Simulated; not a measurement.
# MgMnO₃ seen along its three axes

MgMnO₃, trigonal, space group R3̄ (No. 148), with a = 4.934 Å and c = 13.714 Å. This is the relaxed structure, by r²SCAN.

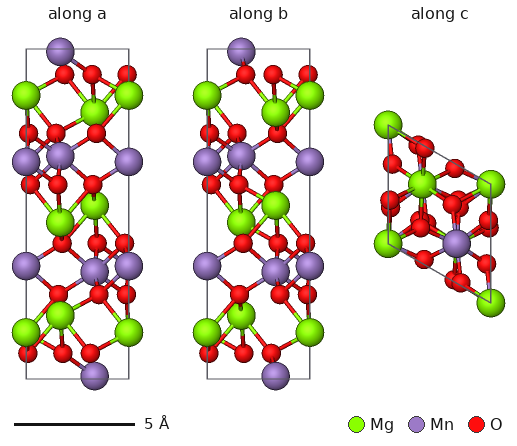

Down c the outline of the cell is a rhombus with angles of 60° and 120°, 4.93 Å on a side. The other two views show the cell's height c = 13.71 Å.

Atoms that lie behind one another merge in such a view: the 42 balls drawn show at 34 places down a, 34 places down b and 24 places down c.

Whether MgMnO₃ takes this structure at room conditions isn't tested here.

Run time: 82 s on 4 threads of Arm Neoverse V2, shared host (cell relaxation, r2SCAN, spin-polarised, MgMnO3, 10 atoms, k-mesh 7×7×7, cutoff 500 eV).
